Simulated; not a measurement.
# CH₄BFGe: a spread of methods and bases

Aim: run CH₄BFGe under a spread of inputs, and see what each costs and gives.

Computed with an electronic-structure code, Gaussian basis. Level: the settings change from run to run.

## Step 1: The relaxed structure

An earlier PBE0-D4 in a triple-zeta def2 set relaxation fixed the geometry.

8 atoms, charge 0, spin multiplicity 1.

Atoms are counted from 1 here; the program's logs count them from 0.

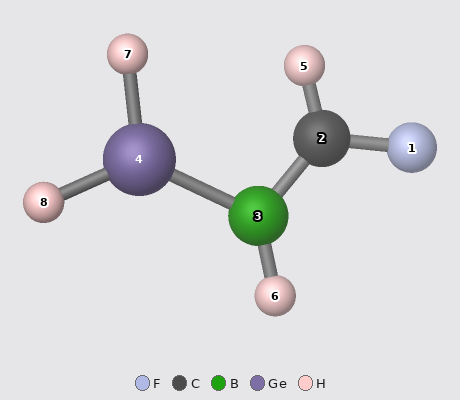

The structure; fluorine light blue, carbon dark grey, boron green, germanium purple, hydrogen pink; atoms are numbered from 1 in the order of the file.

## Step 2: BHLYP/x2c-TZVPPall

Options: D3(BJ) dispersion, high accuracy.

File in.yaml:

```yaml
crystal:
  periodic: [false, false, false]
  atoms:
    - {symbol: F, position_ang: [-1.966203, 1.648068, -0.364660]}
    - {symbol: C, position_ang: [-0.967911, 0.864720, 0.033880]}
    - {symbol: B, position_ang: [-0.206830, -0.008151, -0.862166]}
    - {symbol: Ge, position_ang: [1.080880, -0.880378, 0.288103]}
    - {symbol: H, position_ang: [-0.823053, 0.983969, 1.108037]}
    - {symbol: H, position_ang: [-0.341550, -0.158689, -2.033613]}
    - {symbol: H, position_ang: [1.142309, -0.587528, 1.800188]}
    - {symbol: H, position_ang: [2.174458, -1.919109, -0.025570]}
basis:
  gaussian: {orbitals: x2c-TZVPPall}
hamiltonian: {xc: {name: BHLYP}, dispersion: d3bj}
accuracy: high
output: {forces: true}
```

On the command line:

```bash
$ dft run in.yaml --threads 2 --pin off --events-out ev --progress --plain --max-ram 4352MiB
```

Output, cut to the lines that bear on the results:

```text
Functional definition: BHLYP
  name "BHLYP"
  cite "Becke, J. Chem. Phys. 98, 1372 (1993) doi:10.1063/1.464304"
  cite "Becke, Phys. Rev. A 38, 3098 (1988) doi:10.1103/PhysRevA.38.3098"
  cite "Lee, Yang & Parr, Phys. Rev. B 37, 785 (1988) doi:10.1103/PhysRevB.37.785"
[...]
3351 factors; integrals over basis functions are off by at most 1.6e-8 eV
[...]
mean field -61606.45677904 eV, -2263.9955282737 hartree, gradient 2.1e-8 eV, S^2 0.000000; 0 other end points of the search recorded, 0 dependent functions left out
[...]
reference -61606.45680607 eV, -2263.9955292668 hartree; 28, 28 occupied and 169, 169 virtual orbitals, 3351 factors
Total energy: -61606.67621829 eV, -2264.0035925173 hartree
Relativity: scalar
Atom 0 at    -1.966203     1.648068    -0.364660 Å, force     0.229036    -0.181071     0.080377 eV/Å
Atom 1 at    -0.967911     0.864720     0.033880 Å, force     0.046422    -0.018861     0.105231 eV/Å
Atom 2 at    -0.206830    -0.008151    -0.862166 Å, force    -0.192687     0.173901     0.028576 eV/Å
Atom 3 at     1.080880    -0.880378     0.288103 Å, force     0.091670    -0.054741     0.106738 eV/Å
Atom 4 at    -0.823053     0.983969     1.108037 Å, force    -0.056283    -0.050762    -0.438955 eV/Å
Atom 5 at    -0.341550    -0.158689    -2.033613 Å, force     0.046848     0.029108     0.303790 eV/Å
Atom 6 at     1.142309    -0.587528     1.800188 Å, force     0.002312    -0.059781    -0.250181 eV/Å
Atom 7 at     2.174458    -1.919109    -0.025570 Å, force    -0.167318     0.162207     0.064424 eV/Å
Dipole moment:     0.402616    -0.273950     0.350393 e Å
```

It took 15 s on 2 threads of Intel Xeon Platinum 8488C, shared host; peak memory 1 GiB.

Largest force 0.445 eV/Å, dipole 2.88 D.

## Step 3: RPBE/def2-mTZVP

Set apart from the defaults: multiplicity 3, D4 dispersion, high accuracy.

in.yaml: that of step 2 with these lines changed.

```diff
@@ -12,5 +12,5 @@
 basis:
-  gaussian: {orbitals: x2c-TZVPPall}
-hamiltonian: {xc: {name: BHLYP}, dispersion: d3bj}
+  gaussian: {orbitals: def2-mTZVP}
+magnetization: {spin_polarized: true, initial_magnetization: 2}
+hamiltonian: {xc: {name: RPBE}, dispersion: d4}
 accuracy: high
-output: {forces: true}
```

The command is unchanged.

Output:

```text
Functional definition: RPBE
  name "RPBE"
  cite "Hammer, Hansen & Nørskov, Phys. Rev. B 59, 7413 (1999) doi:10.1103/PhysRevB.59.7413"
  cite "Perdew, Burke & Ernzerhof, Phys. Rev. Lett. 77, 3865 (1996) doi:10.1103/PhysRevLett.77.3865"
  parameter kappa = 0.804
  parameter beta = 0.06672455060314922
  exchange = rpbe_x(kappa = kappa, mu = beta*pi^2/3)
  correlation = pbe_c(beta = beta)
2105 factors; integrals over basis functions are off by at most 8.7e-9 eV
mean field evaluation 1: about -61001.4476 eV, gradient 3.8e1 eV
mean field evaluation 2: about -60972.7201 eV, gradient 7.1e1 eV
mean field evaluation 4: about -61008.5201 eV, gradient 5.9e0 eV
mean field evaluation 8: about -61008.7253 eV, gradient 4.0e-1 eV
mean field evaluation 16: about -61008.7261 eV, gradient 3.3e-5 eV
mean field -61008.72610217 eV, -2242.0293310549 hartree, gradient 2.9e-8 eV, S^2 2.006477; 0 other end points of the search recorded, 0 dependent functions left out
reference -61008.72610595 eV, -2242.0293311937 hartree; 29, 27 occupied and 76, 78 virtual orbitals, 2105 factors
Total energy: -61009.24672181 eV, -2242.0484634737 hartree
```

Wall time 4.8 s (2 threads of Intel Xeon Platinum 8488C, shared host); peak memory 0.36 GiB.

⟨S²⟩ 2.006.

## Step 4: wB97/def2-SVP

Options: a point charge of 0.50 e beside it, high accuracy, the search for lower states set to full.

in.yaml: that of step 3 with these lines changed.

```diff
@@ -12,5 +12,6 @@
 basis:
-  gaussian: {orbitals: def2-mTZVP}
-magnetization: {spin_polarized: true, initial_magnetization: 2}
-hamiltonian: {xc: {name: RPBE}, dispersion: d4}
+  gaussian: {orbitals: def2-SVP, point_charges: [{charge: 0.50, position_ang: [6.381, 0.197, -0.988]}]}
+hamiltonian: {xc: {name: wB97}}
 accuracy: high
+scf: {lower_state_search: full}
+output: {forces: true}
```

Same command.

Output, cut to the lines that bear on the results:

```text
Functional definition: wB97
  name "wB97"
  cite "Chai & Head-Gordon, J. Chem. Phys. 128, 084106 (2008) doi:10.1063/1.2834918"
  cite "Becke, J. Chem. Phys. 107, 8554 (1997) doi:10.1063/1.475007"
[...]
  # The coefficients of nought are those of the uniform gas.
[...]
      + integral(e_c_pw_opposite_spin*poly(b97_u_opposite, 1, cos1, cos2, cos3, cos4))
2051 factors; integrals over basis functions are off by at most 1.1e-8 eV
525 factors; integrals over basis functions are off by at most 2.1e-9 eV
[...]
mean field -61003.79908334 eV, -2241.8482664527 hartree, gradient 5.1e-8 eV, S^2 0.000000; 0 other end points of the search recorded, 0 dependent functions left out
[...]
reference -61003.79908250 eV, -2241.8482664217 hartree; 28, 28 occupied and 66, 66 virtual orbitals, 2051 factors
Total energy: -61003.79908250 eV, -2241.8482664217 hartree
Atom 0 at    -1.966203     1.648068    -0.364660 Å, force     0.069453    -0.063794     0.007371 eV/Å
Atom 1 at    -0.967911     0.864720     0.033880 Å, force    -0.270126     0.217986    -0.178770 eV/Å
Atom 2 at    -0.206830    -0.008151    -0.862166 Å, force     0.440289    -0.299537     0.168194 eV/Å
Atom 3 at     1.080880    -0.880378     0.288103 Å, force    -0.296110     0.126362    -0.014675 eV/Å
Atom 4 at    -0.823053     0.983969     1.108037 Å, force     0.059465     0.043391     0.461337 eV/Å
Atom 5 at    -0.341550    -0.158689    -2.033613 Å, force    -0.058789    -0.034754    -0.373127 eV/Å
Atom 6 at     1.142309    -0.587528     1.800188 Å, force     0.026598    -0.024823    -0.072068 eV/Å
Atom 7 at     2.174458    -1.919109    -0.025570 Å, force     0.017815     0.030177     0.014780 eV/Å
Dipole moment:     0.256050    -0.200840     0.408191 e Å
```

Run time: 12 s. Hardware: 2 threads of Intel Xeon Platinum 8488C, shared host; peak memory 0.49 GiB.

Largest force 0.558 eV/Å, dipole 2.51 D.

## Step 5: PBE0-DH/aug-cc-pVDZ

Set apart from the defaults: charge +1, multiplicity 2, high accuracy.

in.yaml: that of step 4 with these lines changed.

```diff
@@ -12,6 +12,7 @@
 basis:
-  gaussian: {orbitals: def2-SVP, point_charges: [{charge: 0.50, position_ang: [6.381, 0.197, -0.988]}]}
-hamiltonian: {xc: {name: wB97}}
+  gaussian: {orbitals: aug-cc-pVDZ}
+total_charge: 1
+magnetization: {spin_polarized: true, initial_magnetization: 1}
+hamiltonian: {xc: {name: PBE0-DH}}
 accuracy: high
-scf: {lower_state_search: full}
 output: {forces: true}
```

Same command.

Output, cut to the lines that bear on the results:

```text
Functional definition: PBE0-DH
  name "PBE0-DH"
  cite "Brémond & Adamo, J. Chem. Phys. 135, 024106 (2011) doi:10.1063/1.3604569"
  cite "Perdew, Burke & Ernzerhof, Phys. Rev. Lett. 77, 3865 (1996) doi:10.1103/PhysRevLett.77.3865"
[...]
2796 factors; integrals over basis functions are off by at most 4.6e-9 eV
[...]
mean field -60984.69891469 eV, -2241.1463482012 hartree, gradient 7.2e-8 eV, S^2 0.753058; 2 other end points of the search recorded, 0 dependent functions left out
12 core orbitals not correlated: weight in the atoms' cores, before any rotation towards them, 1.000 or more for the frozen orbitals, at most 0.000 for the correlated occupied ones
reference -60984.69891997 eV, -2241.1463483951 hartree; 16, 15 occupied and 113, 114 virtual orbitals, 2796 factors
second order -17.17587185 eV of doubles, -0.00000000 eV of singles
[...]
Total energy: -60986.84590395 eV, -2241.2252486012 hartree
Atom 0 at    -1.966203     1.648068    -0.364660 Å, force     1.295978    -1.061197     0.323208 eV/Å
Atom 1 at    -0.967911     0.864720     0.033880 Å, force    -2.609734     2.404481     0.504427 eV/Å
Atom 2 at    -0.206830    -0.008151    -0.862166 Å, force    -0.218662    -0.252472    -1.941515 eV/Å
Atom 3 at     1.080880    -0.880378     0.288103 Å, force     1.987700    -1.476012     1.206835 eV/Å
Atom 4 at    -0.823053     0.983969     1.108037 Å, force    -0.055926     0.088331     0.165502 eV/Å
Atom 5 at    -0.341550    -0.158689    -2.033613 Å, force    -0.012236     0.029277     0.069238 eV/Å
Atom 6 at     1.142309    -0.587528     1.800188 Å, force    -0.145357     0.085153    -0.191593 eV/Å
Atom 7 at     2.174458    -1.919109    -0.025570 Å, force    -0.241763     0.182439    -0.136102 eV/Å
Dipole moment:     0.305732    -0.215254     0.229854 e Å
```

Run time: 46 s. Hardware: 2 threads of Intel Xeon Platinum 8488C, shared host; peak memory 1.1 GiB.

Largest force 3.584 eV/Å, ⟨S²⟩ 0.753.

## Step 6: PBEsol/ANO-RCC-VTZP

This run has D4 dispersion, high accuracy, the search for lower states set to light.

in.yaml: that of step 5 with these lines changed.

```diff
@@ -12,7 +12,6 @@
 basis:
-  gaussian: {orbitals: aug-cc-pVDZ}
-total_charge: 1
-magnetization: {spin_polarized: true, initial_magnetization: 1}
-hamiltonian: {xc: {name: PBE0-DH}}
+  gaussian: {orbitals: ANO-RCC-VTZP}
+hamiltonian: {xc: {name: PBEsol}, dispersion: d4}
 accuracy: high
+scf: {lower_state_search: light}
 output: {forces: true}
```

Same command.

Output, cut to the lines that bear on the results:

```text
Functional definition: PBEsol
  name "PBEsol"
  cite "Perdew et al., Phys. Rev. Lett. 100, 136406 (2008) doi:10.1103/PhysRevLett.100.136406"
  cite "Perdew, Burke & Ernzerhof, Phys. Rev. Lett. 77, 3865 (1996) doi:10.1103/PhysRevLett.77.3865"
  parent pbesol
[...]
3587 factors; integrals over basis functions are off by at most 4.4e-9 eV
[...]
mean field -61538.51665620 eV, -2261.4987748108 hartree, gradient 3.5e-8 eV, S^2 0.000000; 0 other end points of the search recorded, 0 dependent functions left out
[...]
reference -61538.51666233 eV, -2261.4987750359 hartree; 28, 28 occupied and 161, 161 virtual orbitals, 3587 factors
Total energy: -61538.56295188 eV, -2261.5004761453 hartree
Relativity: scalar
Atom 0 at    -1.966203     1.648068    -0.364660 Å, force    -0.293923     0.226016    -0.141572 eV/Å
Atom 1 at    -0.967911     0.864720     0.033880 Å, force     0.131889    -0.135364    -0.080796 eV/Å
Atom 2 at    -0.206830    -0.008151    -0.862166 Å, force     0.180444    -0.127303     0.142638 eV/Å
Atom 3 at     1.080880    -0.880378     0.288103 Å, force    -0.074882     0.045609    -0.097433 eV/Å
Atom 4 at    -0.823053     0.983969     1.108037 Å, force     0.065469     0.030275     0.380943 eV/Å
Atom 5 at    -0.341550    -0.158689    -2.033613 Å, force     0.005995    -0.051383    -0.202837 eV/Å
Atom 6 at     1.142309    -0.587528     1.800188 Å, force    -0.013794     0.012923     0.005222 eV/Å
Atom 7 at     2.174458    -1.919109    -0.025570 Å, force    -0.001199    -0.000773    -0.006164 eV/Å
Dipole moment:     0.292433    -0.186995     0.307027 e Å
```

Run time: 3.2 min. Hardware: 2 threads of Intel Xeon Platinum 8488C, shared host; peak memory 1.1 GiB.

Largest force 0.397 eV/Å, dipole 2.23 D.

(Continued in part 2 of 2.)
